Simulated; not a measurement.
# Run report: C3H3AlCl2O2, molecular dynamics

- system: C3H3AlCl2O2, SMILES [Cl][Al-]1([Cl])[O]C=CC=[O+]1
- method: UKS r2SCAN/def2-SVP

The geometry comes from this level: PBE0-D4/def2-TZVP.

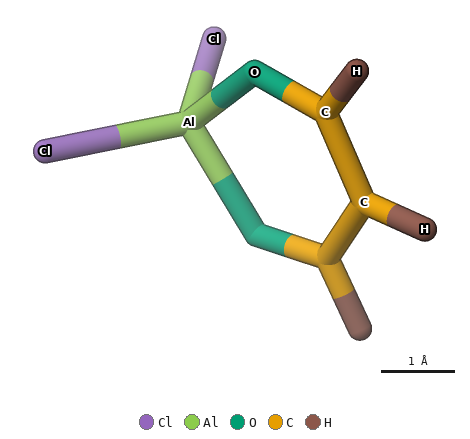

Fig. 1: The structure as given in the input (stick view, seen at a tilt). Sticks mark near contacts. Bond lengths as drawn: Al–Cl 2.09 Å, Al–O 1.81 Å, C–C 1.39 Å, C–H 1.08 to 1.09 Å and C–O 1.27 Å.

### Input
```yaml
crystal:
  periodic: [false, false, false]
  atoms:
    - {symbol: Cl, position_ang: [-1.229803, -2.160572, 2.161341]}
    - {symbol: Al, position_ang: [0.336251, -1.110379, 1.249011]}
    - {symbol: Cl, position_ang: [2.296041, -1.451649, 1.903659]}
    - {symbol: O, position_ang: [-0.021603, 0.666901, 1.273616]}
    - {symbol: C, position_ang: [-0.259324, 1.383035, 0.253182]}
    - {symbol: C, position_ang: [-0.277913, 0.936530, -1.061135]}
    - {symbol: C, position_ang: [-0.022320, -0.389979, -1.380803]}
    - {symbol: O, position_ang: [0.243015, -1.312308, -0.550411]}
    - {symbol: H, position_ang: [-0.462383, 2.437798, 0.456407]}
    - {symbol: H, position_ang: [-0.493032, 1.638271, -1.853799]}
    - {symbol: H, position_ang: [-0.043527, -0.694647, -2.430468]}
basis:
  gaussian: {orbitals: def2-SVP}
magnetization: {spin_polarized: true, initial_magnetization: 0}
hamiltonian: {xc: {name: r2SCAN}}
md: {timestep: 2 fs, n_steps: 30, ensemble: nvt_langevin, temperature: 700, initial_velocities: maxwell_boltzmann, friction: 0.01, seed: 599}
```

Launched with:
```bash
dft run in.yaml --threads 4 --pin off --events-out ev --progress --plain --max-ram 11315MiB
```

### Output
```
Functional definition: r2SCAN
  name "r2SCAN"
  cite "Furness, Kaplan, Ning, Perdew & Sun, J. Phys. Chem. Lett. 11, 8208 (2020) doi:10.1021/acs.jpclett.0c02405"
  cite "Furness, Kaplan, Ning, Perdew & Sun, J. Phys. Chem. Lett. 11, 9248 (2020) doi:10.1021/acs.jpclett.0c03077"
  parent r2scan
  parameter k0 = 0.174
  parameter k1 = 0.065
  parameter a1 = 4.9479
  exchange = r2scan_x(k0 = k0, k1 = k1, a1 = a1)
  correlation = r2scan_c
1517 factors; their error is unknown
mean field evaluation 1: about -38874.8984 eV, gradient 4.0e1 eV
mean field evaluation 2: about -38868.6609 eV, gradient 5.8e1 eV
mean field evaluation 4: about -38881.2550 eV, gradient 3.0e0 eV
mean field evaluation 8: about -38881.3003 eV, gradient 4.2e-2 eV
mean field evaluation 16: about -38881.2142 eV, gradient 3.1e-4 eV
mean field -38881.21416618 eV, -1428.8582659735 hartree, gradient 1.8e-5 eV, S^2 0.000000; 0 other end points of the search recorded, 0 dependent functions left out
the calculation of the forces begins
reference -38881.21417961 eV, -1428.8582664671 hartree; 42, 42 occupied and 97, 97 virtual orbitals, 1517 factors
md step     0: t =     0.00 fs  T =   636.4 K  F+E_penalty+E_count = -38881.21416618 eV  E_kin = 0.904820 eV  (35 SCF iters)
these checks for a lower state are left out or cut short: starts, cluster_reference, orbital_swaps, neighbouring_geometries, increment
1517 factors; their error is unknown
mean field -38880.93111425 eV, -1428.8478640070 hartree, gradient 1.9e-5 eV, S^2 0.000000; 0 other end points of the search recorded, 0 dependent functions left out
the calculation of the forces begins
reference -38880.93112782 eV, -1428.8478645059 hartree; 42, 42 occupied and 97, 97 virtual orbitals, 1517 factors
md step     1: t =     2.00 fs  T =   526.7 K  F+E_penalty+E_count = -38880.93111425 eV  E_kin = 0.748839 eV  (35 SCF iters)
[... from here on the SCF iterations and repeated set-up lines of each step are left out, up to the last step ...]
md step     2: t =     4.00 fs  T =   340.2 K  F+E_penalty+E_count = -38880.72467999 eV  E_kin = 0.483771 eV  (37 SCF iters)
md step     3: t =     6.00 fs  T =   310.8 K  F+E_penalty+E_count = -38880.74525133 eV  E_kin = 0.441948 eV  (37 SCF iters)
md step     4: t =     8.00 fs  T =   218.2 K  F+E_penalty+E_count = -38880.57079574 eV  E_kin = 0.310223 eV  (37 SCF iters)
md step     5: t =    10.00 fs  T =   330.1 K  F+E_penalty+E_count = -38880.84939972 eV  E_kin = 0.469293 eV  (38 SCF iters)
md step     6: t =    12.00 fs  T =   333.6 K  F+E_penalty+E_count = -38880.78432500 eV  E_kin = 0.474363 eV  (39 SCF iters)
md step     7: t =    14.00 fs  T =   391.6 K  F+E_penalty+E_count = -38880.84582411 eV  E_kin = 0.556853 eV  (38 SCF iters)
md step     8: t =    16.00 fs  T =   542.5 K  F+E_penalty+E_count = -38880.98100931 eV  E_kin = 0.771424 eV  (37 SCF iters)
md step     9: t =    18.00 fs  T =   497.1 K  F+E_penalty+E_count = -38880.75135418 eV  E_kin = 0.706804 eV  (38 SCF iters)
md step    10: t =    20.00 fs  T =   519.2 K  F+E_penalty+E_count = -38880.86160943 eV  E_kin = 0.738182 eV  (38 SCF iters)
md step    11: t =    22.00 fs  T =   379.4 K  F+E_penalty+E_count = -38880.62818799 eV  E_kin = 0.539448 eV  (38 SCF iters)
md step    12: t =    24.00 fs  T =   297.3 K  F+E_penalty+E_count = -38880.54929606 eV  E_kin = 0.422693 eV  (37 SCF iters)
md step    13: t =    26.00 fs  T =   270.8 K  F+E_penalty+E_count = -38880.59059285 eV  E_kin = 0.384989 eV  (37 SCF iters)
md step    14: t =    28.00 fs  T =   347.7 K  F+E_penalty+E_count = -38880.57877947 eV  E_kin = 0.494420 eV  (37 SCF iters)
md step    15: t =    30.00 fs  T =   411.1 K  F+E_penalty+E_count = -38880.74716345 eV  E_kin = 0.584566 eV  (37 SCF iters)
md step    16: t =    32.00 fs  T =   439.9 K  F+E_penalty+E_count = -38880.75217201 eV  E_kin = 0.625526 eV  (37 SCF iters)
md step    17: t =    34.00 fs  T =   533.7 K  F+E_penalty+E_count = -38880.86793891 eV  E_kin = 0.758822 eV  (37 SCF iters)
md step    18: t =    36.00 fs  T =   467.6 K  F+E_penalty+E_count = -38880.82915362 eV  E_kin = 0.664801 eV  (36 SCF iters)
md step    19: t =    38.00 fs  T =   396.6 K  F+E_penalty+E_count = -38880.70690149 eV  E_kin = 0.563953 eV  (37 SCF iters)
md step    20: t =    40.00 fs  T =   396.0 K  F+E_penalty+E_count = -38880.65379487 eV  E_kin = 0.563089 eV  (38 SCF iters)
md step    21: t =    42.00 fs  T =   438.4 K  F+E_penalty+E_count = -38880.61464678 eV  E_kin = 0.623320 eV  (37 SCF iters)
md step    22: t =    44.00 fs  T =   476.0 K  F+E_penalty+E_count = -38880.65742301 eV  E_kin = 0.676847 eV  (38 SCF iters)
md step    23: t =    46.00 fs  T =   482.4 K  F+E_penalty+E_count = -38880.65590677 eV  E_kin = 0.685882 eV  (38 SCF iters)
md step    24: t =    48.00 fs  T =   490.5 K  F+E_penalty+E_count = -38880.74619519 eV  E_kin = 0.697374 eV  (38 SCF iters)
md step    25: t =    50.00 fs  T =   450.1 K  F+E_penalty+E_count = -38880.72638258 eV  E_kin = 0.639929 eV  (36 SCF iters)
md step    26: t =    52.00 fs  T =   458.3 K  F+E_penalty+E_count = -38880.70718279 eV  E_kin = 0.651646 eV  (38 SCF iters)
md step    27: t =    54.00 fs  T =   451.6 K  F+E_penalty+E_count = -38880.77052657 eV  E_kin = 0.642169 eV  (38 SCF iters)
md step    28: t =    56.00 fs  T =   472.1 K  F+E_penalty+E_count = -38880.74478869 eV  E_kin = 0.671251 eV  (39 SCF iters)
md step    29: t =    58.00 fs  T =   549.6 K  F+E_penalty+E_count = -38880.79374373 eV  E_kin = 0.781419 eV  (39 SCF iters)
these checks for a lower state are left out or cut short: starts, cluster_reference, orbital_swaps, neighbouring_geometries, increment
1517 factors; their error is unknown
mean field -38880.71085370 eV, -1428.8397695813 hartree, gradient 1.3e-5 eV, S^2 0.000000; 0 other end points of the search recorded, 0 dependent functions left out
the calculation of the forces begins
reference -38880.71086702 eV, -1428.8397700705 hartree; 42, 42 occupied and 97, 97 virtual orbitals, 1517 factors
1517 factors; their error is unknown
mean field evaluation 256: about -38880.7907 eV, gradient 9.1e-1 eV
mean field -38880.71085370 eV, -1428.8397695813 hartree, gradient 1.4e-5 eV, S^2 0.000000; 1 other end points of the search recorded, 0 dependent functions left out
the calculation of the forces begins
reference -38880.71086702 eV, -1428.8397700705 hartree; 42, 42 occupied and 97, 97 virtual orbitals, 1517 factors
md step    30: t =    60.00 fs  T =   463.5 K  F+E_penalty+E_count = -38880.71085370 eV  E_kin = 0.659006 eV  (37 SCF iters)
```

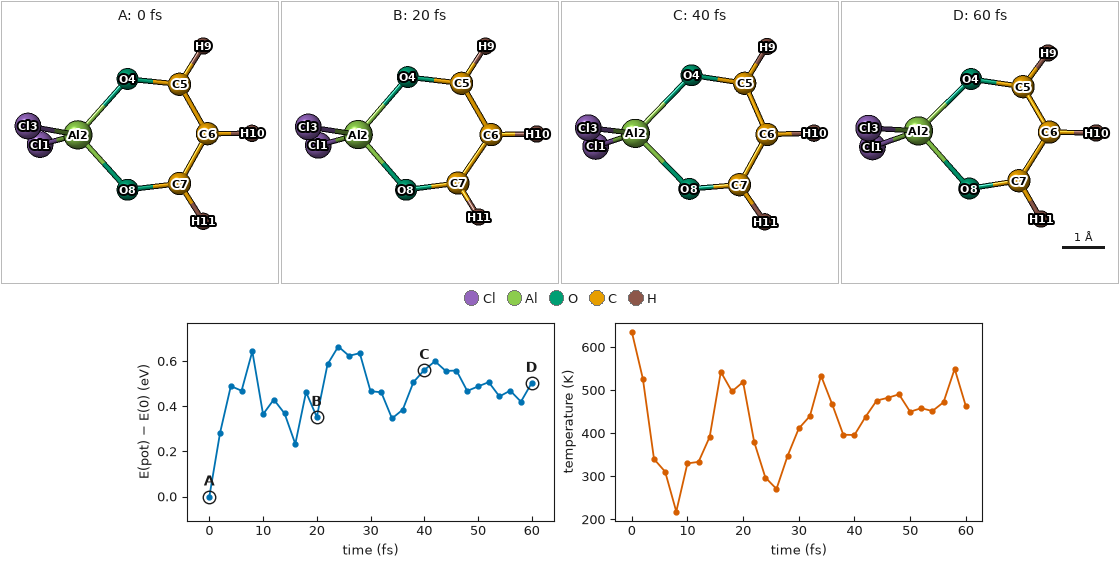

Fig. 2: Frames of the molecular dynamics (ball-and-stick, seen at a tilt) above the curves, on which the letters mark them. The trajectory kept here has 31 frames over 60 fs. The temperature starts at 636 K, ranges from 218 to 636 K and averages 461 K over the second half. The potential energy ends 0.503 eV above its first value. After an unweighted best fit of the last frame on the first, the root-mean-square displacement is 0.19 Å.

```
Total energy: -38880.71086702 eV, -1428.8397700705 hartree
Atom 0 at    -1.364363    -2.350532     2.076811 Å, force     1.029897     1.066926    -0.468432 eV/Å
Atom 1 at     0.236981    -1.021169     1.306159 Å, force    -0.340655    -1.793731     0.399644 eV/Å
Atom 2 at     2.207078    -1.424794     2.069664 Å, force    -0.668243     0.289760    -0.249616 eV/Å
Atom 3 at    -0.184051     0.717644     1.186865 Å, force     0.057704     0.029651    -0.311003 eV/Å
Atom 4 at    -0.209376     1.415512     0.102190 Å, force    -1.089532     0.886646     2.209319 eV/Å
Atom 5 at     0.166538     1.070961    -1.142242 Å, force     0.754035     0.053087    -2.202876 eV/Å
Atom 6 at     0.358019    -0.289755    -1.358879 Å, force    -0.205196    -0.835116    -1.173985 eV/Å
Atom 7 at     0.250043    -1.258643    -0.547717 Å, force     0.388790     0.284587     0.984952 eV/Å
Atom 8 at    -0.715900     2.352020     0.221602 Å, force    -0.194227     1.300013     0.304023 eV/Å
Atom 9 at     0.141614     1.807843    -2.020424 Å, force     0.023167    -1.141186     1.380590 eV/Å
Atom 10 at     0.474168    -0.619563    -2.382927 Å, force     0.244260    -0.140635    -0.872617 eV/Å
Dipole moment:    -0.077664     0.997826    -1.027267 e Å
```

### Trajectory as extended XYZ (Å, eV, eV/Å), 9 of the 31 frames kept, from step=0 to step=30
```
11
Properties=species:S:1:pos:R:3:forces:R:3 step=0 time_fs=0.0 energy=-38881.21417 temperature=636.4
Cl   -1.2298   -2.1606    2.1613   -0.1576  -0.0957   0.0810
Al    0.3363   -1.1104    1.2490    0.0921  -0.3111   0.3510
Cl    2.2960   -1.4516    1.9037    0.1942  -0.0252   0.0555
O    -0.0216    0.6669    1.2736    0.0415  -0.0517   0.3728
C    -0.2593    1.3830    0.2532   -0.0572   0.2876   0.0181
C    -0.2779    0.9365   -1.0611   -0.0256   0.0776  -0.0879
C    -0.0223   -0.3900   -1.3808   -0.0115  -0.0463  -0.2901
O     0.2430   -1.3123   -0.5504    0.0822  -0.3584   0.0902
H    -0.4624    2.4378    0.4564   -0.0727   0.3763   0.0679
H    -0.4930    1.6383   -1.8538   -0.0767   0.2511  -0.2835
H    -0.0435   -0.6946   -2.4305   -0.0088  -0.1043  -0.3747
11
Properties=species:S:1:pos:R:3:forces:R:3 step=4 time_fs=8.0 energy=-38880.57080 temperature=218.2
Cl   -1.2484   -2.1803    2.1405   -0.0169   0.0629   0.0196
Al    0.3231   -1.0972    1.2485   -0.0585  -0.4653   0.6354
Cl    2.2787   -1.4656    1.9149    0.1292   0.0306   0.0744
O    -0.0240    0.6750    1.2243    0.5092  -1.0191   3.4100
C    -0.2443    1.4389    0.2786    0.4741  -1.2693  -1.7820
C    -0.2436    0.9116   -0.9976    0.0123  -0.3611  -0.7363
C     0.0669   -0.3817   -1.3988   -0.5798   0.9186   3.2254
O     0.2496   -1.2754   -0.5246    0.6969  -1.6817  -0.2362
H    -0.2778    2.4752    0.4970   -0.5385   1.6576   0.0966
H    -0.5755    1.4706   -1.7775   -0.6684   2.5154  -2.5466
H     0.1520   -0.6811   -2.3977    0.0404  -0.3885  -2.1602
11
Properties=species:S:1:pos:R:3:forces:R:3 step=8 time_fs=16.0 energy=-38880.98101 temperature=542.5
Cl   -1.2567   -2.1838    2.1361   -0.1029  -0.0021   0.0437
Al    0.3056   -1.0912    1.2542    0.3457  -0.4024   1.2553
Cl    2.2795   -1.4631    1.9408   -0.1831   0.0597  -0.0526
O    -0.0180    0.6828    1.2902   -0.3848   2.1794  -1.3454
C    -0.2194    1.4777    0.2583    0.2266  -2.1175   0.1936
C    -0.2399    0.9688   -1.0791    0.3889  -0.3417   2.1904
C     0.1284   -0.3701   -1.3672   -0.2970   1.2068   0.1568
O     0.2702   -1.2941   -0.5036    0.2030  -0.0649  -1.1615
H    -0.3278    2.5804    0.4366   -0.0119  -0.7420   0.1452
H    -0.4423    1.6843   -1.8345    0.0057   0.5917  -1.1725
H     0.3757   -0.5994   -2.4100   -0.1901  -0.3668  -0.2530
11
Properties=species:S:1:pos:R:3:forces:R:3 step=11 time_fs=22.0 energy=-38880.62819 temperature=379.4
Cl   -1.2530   -2.1993    2.1300   -0.4266  -0.1726   0.2331
Al    0.2847   -1.0968    1.2821    0.9188   0.2686   0.6157
Cl    2.2857   -1.4580    1.9664   -0.5201   0.1353  -0.1526
O    -0.0317    0.7436    1.3246    0.0461  -0.0803  -1.9146
C    -0.1937    1.4401    0.2350   -1.5500   1.1369   0.2241
C    -0.2334    1.0188   -1.1375    0.9425  -0.2979   0.7402
C     0.1472   -0.3468   -1.3399    1.2284   0.3471  -2.2663
O     0.2825   -1.3193   -0.5135   -0.3442   1.1786  -0.2930
H    -0.4740    2.5256    0.4403    0.6619  -0.8647  -0.1852
H    -0.2706    1.7845   -2.0419    0.0155  -1.7190   2.1121
H     0.5633   -0.5893   -2.3826   -0.9722   0.0680   0.8865
11
Properties=species:S:1:pos:R:3:forces:R:3 step=15 time_fs=30.0 energy=-38880.74716 temperature=411.1
Cl   -1.2585   -2.2312    2.1158   -0.3964  -0.1146   0.2730
Al    0.2885   -1.1043    1.3219    0.6706   0.8196  -0.6545
Cl    2.2866   -1.4469    1.9863   -0.4510   0.1546  -0.0713
O    -0.0552    0.8163    1.3076    0.3436  -2.1734  -0.1686
C    -0.2204    1.4183    0.2077   -0.7970   0.8712  -0.7023
C    -0.1875    1.0065   -1.1368    0.7829  -0.0240   0.2692
C     0.2018   -0.2959   -1.3558    0.2538  -2.2807  -0.5335
O     0.2729   -1.3053   -0.5350    0.0033   1.6384   0.5302
H    -0.4776    2.4429    0.3157   -0.1707   1.7468   0.4122
H    -0.1938    1.7181   -2.0206   -0.1784  -0.6752   1.3439
H     0.4986   -0.6052   -2.3561   -0.0608   0.0372  -0.6982
11
Properties=species:S:1:pos:R:3:forces:R:3 step=19 time_fs=38.0 energy=-38880.70690 temperature=396.6
Cl   -1.2864   -2.2639    2.1192    0.2606   0.2941  -0.0668
Al    0.3057   -1.1022    1.3383   -0.5578   1.1205  -0.9069
Cl    2.2730   -1.4219    2.0077   -0.0731   0.0559   0.0351
O    -0.0758    0.8228    1.2754   -0.5057  -0.8111  -0.7758
C    -0.3035    1.4854    0.1710    2.0863  -2.6942   1.7931
C    -0.0857    0.9676   -1.0988   -0.1836   0.4295   0.7953
C     0.2842   -0.3260   -1.4061   -1.6114   0.2010   1.4297
O     0.2589   -1.2551   -0.5412    0.8555  -0.7596   0.7451
H    -0.3885    2.5295    0.3289   -0.7823   1.5838   0.0196
H    -0.2147    1.6751   -1.8522   -0.0625   1.2138  -1.8179
H     0.3857   -0.5717   -2.4383    0.5739  -0.6337  -1.2505
11
Properties=species:S:1:pos:R:3:forces:R:3 step=22 time_fs=44.0 energy=-38880.65742 temperature=476.0
Cl   -1.3101   -2.2905    2.1171    0.6591   0.6121  -0.2702
Al    0.3006   -1.0833    1.3393   -0.8713   0.5819  -0.7683
Cl    2.2593   -1.4169    2.0314   -0.1267   0.0823  -0.0057
O    -0.0986    0.7923    1.2485   -0.4112  -0.5448   0.3217
C    -0.3037    1.5072    0.1978    1.4641  -0.0667  -0.2108
C     0.0004    0.9979   -1.0953   -0.5368   0.7707  -1.6975
C     0.3133   -0.3687   -1.4475   -1.6867   2.5096   0.7924
O     0.2550   -1.2412   -0.5441    0.8519  -1.5790   0.7236
H    -0.5347    2.6465    0.3795    0.0728  -2.0132  -0.4563
H    -0.1795    1.6890   -1.9593    0.3612  -0.3921   0.6663
H     0.4050   -0.6560   -2.5374    0.2237   0.0391   0.9046
11
Properties=species:S:1:pos:R:3:forces:R:3 step=26 time_fs=52.0 energy=-38880.70718 temperature=458.3
Cl   -1.3417   -2.3328    2.1135    1.0318   1.0118  -0.4654
Al    0.2755   -1.0426    1.3260   -0.8112  -1.0371  -0.3330
Cl    2.2294   -1.4254    2.0587   -0.3284   0.1912  -0.0985
O    -0.1450    0.7370    1.2403   -0.1680   1.1147  -0.8368
C    -0.2471    1.5014    0.1919   -0.3292  -1.5989  -1.6885
C     0.0911    1.0400   -1.1542   -0.6723   1.2223  -0.3013
C     0.3220   -0.3309   -1.4309   -0.2136  -0.0082   1.1434
O     0.2556   -1.2578   -0.5471    0.4418   0.2035   0.5063
H    -0.7944    2.4866    0.2873    0.8583  -0.6064   0.2780
H    -0.0402    1.7126   -2.1024    0.3361  -0.9124   2.0353
H     0.5327   -0.7231   -2.4387   -0.1453   0.4196  -0.2396
11
Properties=species:S:1:pos:R:3:forces:R:3 step=30 time_fs=60.0 energy=-38880.71085 temperature=463.5
Cl   -1.3644   -2.3505    2.0768    1.0299   1.0669  -0.4684
Al    0.2370   -1.0212    1.3062   -0.3407  -1.7937   0.3996
Cl    2.2071   -1.4248    2.0697   -0.6682   0.2898  -0.2496
O    -0.1841    0.7176    1.1869    0.0577   0.0297  -0.3110
C    -0.2094    1.4155    0.1022   -1.0895   0.8866   2.2093
C     0.1665    1.0710   -1.1422    0.7540   0.0531  -2.2029
C     0.3580   -0.2898   -1.3589   -0.2052  -0.8351  -1.1740
O     0.2500   -1.2586   -0.5477    0.3888   0.2846   0.9850
H    -0.7159    2.3520    0.2216   -0.1942   1.3000   0.3040
H     0.1416    1.8078   -2.0204    0.0232  -1.1412   1.3806
H     0.4742   -0.6196   -2.3829    0.2443  -0.1406  -0.8726
```

### Key numbers

| quantity | value |
| --- | --- |
| outcome | finished |
| mean temperature over the second half | 461 K |
| trajectory | 30 steps, 60 fs |
| ensemble | nvt_langevin |
| temperature in the input | 700 K |
| time step | 2 fs |
| potential energy (last step) | −38880.7109 eV |
| SCF solution under orbital rotations (last step) | stable |
| largest force (length of the vector) (last step) | 2.618 eV/Å |
| dipole moment (last step) | 6.89 D |
| hardware | 4 threads of Arm Neoverse V2, 23 GiB of memory available, shared host |
| wall time | 3.6 min (CPU time 14 min) |
| peak memory | 0.34 GiB |

### Remarks

So short a trajectory is not equilibrated. The logged temperature at the start can lie below the typed one, since it is counted over all degrees of freedom. The mean temperature stays far from the 700 K of the thermostat over the second half: the run isn't equilibrated.
